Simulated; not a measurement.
## Run report: C$_{2}$H$_{4}$AgCl, single-point calculation

System: C$_{2}$H$_{4}$AgCl (Ag(C2H4)Cl).
Method: RKS PBE0-D4/def2-SVP.

The geometry comes from this level: PBE-D4/def2-SVP.

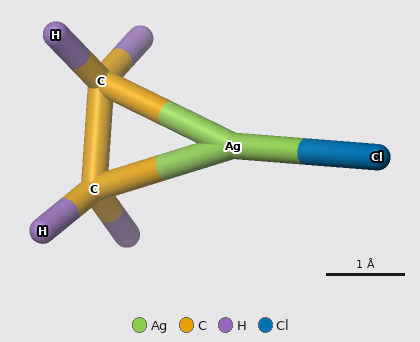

**Figure 1.** The structure (stick view, seen at a tilt). Sticks mark near contacts. Bond lengths as drawn: Ag–C 2.24 Å, Ag–Cl 2.28 Å, C–C 1.38 Å and C–H 1.10 Å.

### The input
```yaml
crystal:
  periodic: [false, false, false]
  atoms:
    - {symbol: Ag, position_ang: [-0.007671, 0.011292, -1.362157]}
    - {symbol: C, position_ang: [-0.388135, 0.561801, 0.775776]}
    - {symbol: C, position_ang: [0.396678, -0.574370, 0.761939]}
    - {symbol: H, position_ang: [0.059176, 1.564232, 0.880247]}
    - {symbol: H, position_ang: [-1.484007, 0.498262, 0.880161]}
    - {symbol: H, position_ang: [-0.049518, -1.578436, 0.854836]}
    - {symbol: H, position_ang: [1.493670, -0.512489, 0.854948]}
    - {symbol: Cl, position_ang: [-0.020183, 0.029708, -3.645751]}
basis:
  gaussian: {orbitals: def2-SVP, initial_orbitals: start.molden}
hamiltonian: {xc: pbe0, dispersion: d4}
scf: {omitted_lower_state_checks: [starts]}
output: {orbitals: {seedname: orbitals}}
```

Machine: 4 threads of AMD EPYC, 15 GiB of memory available, shared host.

Launch command:
```bash
dft run in.yaml --threads 4 --pin off --events-out ev --progress --plain --max-ram 3916MiB
```

### The program's output
```
Functional definition: PBE0
  name "PBE0"
  cite "Adamo & Barone, J. Chem. Phys. 110, 6158 (1999) doi:10.1063/1.478522"
  cite "Perdew, Burke & Ernzerhof, Phys. Rev. Lett. 77, 3865 (1996) doi:10.1103/PhysRevLett.77.3865"
  parent pbe
  parameter a = 0.25
  parameter kappa = 0.804
  parameter beta = 0.06672455060314922
  exchange = (1 - a)*pbe_x(kappa = kappa, mu = beta*pi^2/3) + a*exact_x
  correlation = pbe_c(beta = beta)
these checks for a lower state are left out or cut short: starts
988 factors; integrals over basis functions are off by at most 9.8e-4 eV
mean field evaluation 1: about -18649.0389 eV, gradient 7.3e0 eV
mean field evaluation 2: about -18649.1055 eV, gradient 7.8e-2 eV
mean field evaluation 4: about -18649.3402 eV, gradient 1.6e-3 eV
mean field -18649.34021031 eV, -685.3506117522 hartree, gradient 2.8e-5 eV, S^2 0.000000; 0 other end points of the search recorded, 0 dependent functions left out
reference -18649.34024944 eV, -685.3506131899 hartree; 26, 26 occupied and 71, 71 virtual orbitals, 988 factors
Total energy: -18649.48138922 eV, -685.3557999814 hartree
Checks for a lower state left out: starts
```

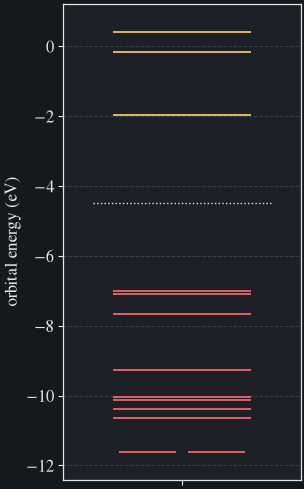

**Figure 2.** Orbital energies near the frontier; the dotted line parts filled from empty levels, and levels within 0.02 eV of each other stand side by side. Highest filled −7.00 eV, lowest empty −1.97 eV, 5.03 eV apart.

### Key numbers

```json
{"quantity": "outcome", "value": "converged"}
{"quantity": "total energy", "value": "−18649.4814 eV"}
{"quantity": "mean-field energy", "value": "−18649.3402 eV"}
{"quantity": "dispersion energy", "value": "−0.1411 eV"}
{"quantity": "SCF solution under orbital rotations", "value": "stable"}
{"quantity": "HOMO", "value": "−7.00 eV"}
{"quantity": "LUMO", "value": "−1.97 eV"}
{"quantity": "wall time", "value": "0.55 s (CPU time 1.7 s)"}
{"quantity": "peak memory", "value": "0.19 GiB"}
```
